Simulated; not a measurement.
**Single-point calculation of C3H4Si**

The run: single-point calculation of C3H4Si. Method and program: RKS wB97M-V/def2-TZVPP.

The geometry is a minimum found at another level. The geometry comes from this level: PBE0-D4/def2-TZVP.

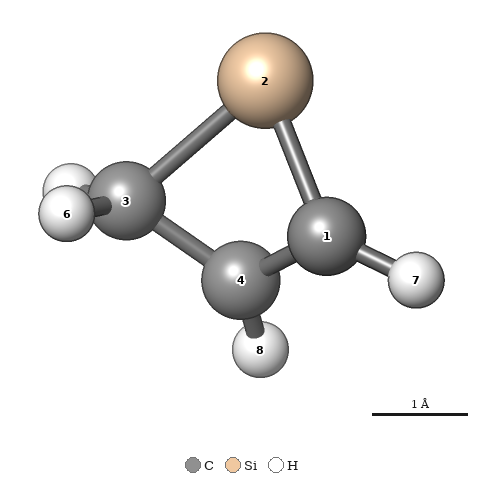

Figure 1. The structure (ball-and-stick view, seen at a tilt; atoms are numbered from 1 in the order of the input). Bond lengths as drawn: C–C 1.37 to 1.47 Å, C–H 1.08 to 1.09 Å and C–Si 1.82 to 1.98 Å.

### The input
```yaml
crystal:
  periodic: [false, false, false]
  atoms:
    - {symbol: C, position_ang: [-1.059022, -0.319136, 0.702093]}
    - {symbol: Si, position_ang: [0.593413, -0.574780, 1.423575]}
    - {symbol: C, position_ang: [0.914951, 0.508778, -0.206249]}
    - {symbol: C, position_ang: [-0.366866, -0.153465, -0.473006]}
    - {symbol: H, position_ang: [1.754266, 0.310632, -0.870330]}
    - {symbol: H, position_ang: [0.832612, 1.561231, 0.047544]}
    - {symbol: H, position_ang: [-2.064107, -0.706945, 0.806233]}
    - {symbol: H, position_ang: [-0.605247, -0.626315, -1.429850]}
basis:
  gaussian: {orbitals: def2-TZVPP}
hamiltonian: {xc: {name: wB97M-V}}
```

Machine: 2 threads of Arm Neoverse V2, 23 GiB of memory available, shared host.

Launch command:
```bash
dft run in.yaml --threads 2 --pin off --events-out ev --progress --plain --max-ram 4352MiB
```

### What the program printed
```
Functional definition: wB97M-V
  name "wB97M-V"
  cite "Mardirossian & Head-Gordon, J. Chem. Phys. 144, 214110 (2016) doi:10.1063/1.4952647"
  cite "Becke, J. Chem. Phys. 107, 8554 (1997) doi:10.1063/1.475007"
  cite "Vydrov & Van Voorhis, J. Chem. Phys. 133, 244103 (2010) doi:10.1063/1.3521275"
  # Of w^i u^j: cxij and so on, Table III.
  parameter omega = 0.3/bohr
  parameter cx = 0.15
  parameter cx01 = 1.007
  parameter cx10 = 0.259
  parameter css00 = 0.443
  parameter css04 = -1.437
  parameter css10 = -4.535
  parameter css20 = -3.390
  parameter css43 = 4.278
  parameter cos00 = 1.000
  parameter cos10 = 1.358
  parameter cos20 = 2.924
  parameter cos21 = -8.812
  parameter cos60 = -1.390
  parameter cos61 = 9.142
  parameter b = 6.0
  parameter c = 0.01
  gx(w, u) = 1 - cx + cx01*u + cx10*w
  gss(w, u) = css00 + css04*u^4 + css10*w + css20*w^2 + css43*w^4*u^3
  gos(w, u) = cos00 + cos10*w + (cos20 + cos21*u)*w^2 + (cos60 + cos61*u)*w^6
  exchange = spin_sum(e_x_unif_sr(omega)*gx(b97_w, b97_u_x)) + cx*exact_x_sr(omega) + exact_x_lr(omega)
  correlation = spin_sum(e_c_pw_mod_same_spin*gss(b97_w, b97_u_same))
      + integral(e_c_pw_mod_opposite_spin*gos(b97_w_opposite, b97_u_opposite)) + vv10(b, c)
1067 factors; their error is unknown
253 factors; integrals over basis functions are off by at most 8.9e-6 eV
mean field evaluation 1: about -11044.3423 eV, gradient 5.1e1 eV
mean field evaluation 2: about -11044.5330 eV, gradient 5.0e1 eV
mean field evaluation 4: about -11050.8801 eV, gradient 2.3e0 eV
mean field evaluation 8: about -11050.9040 eV, gradient 8.0e-2 eV
mean field evaluation 16: about -11050.8951 eV, gradient 1.4e-4 eV
mean field -11050.89511111 eV, -406.1129047676 hartree, gradient 5.2e-5 eV, S^2 0.000000; 0 other end points of the search recorded, 0 dependent functions left out
reference -11050.89515360 eV, -406.1129063291 hartree; 18, 18 occupied and 173, 173 virtual orbitals, 1067 factors
Total energy: -11050.89515360 eV, -406.1129063291 hartree
```

### Key numbers

| quantity | value |
| --- | --- |
| outcome | converged |
| total energy | −11050.8952 eV |
| SCF solution under orbital rotations | stable |
| wall time | 8.5 s (CPU time 16 s) |
| peak memory | 0.39 GiB |
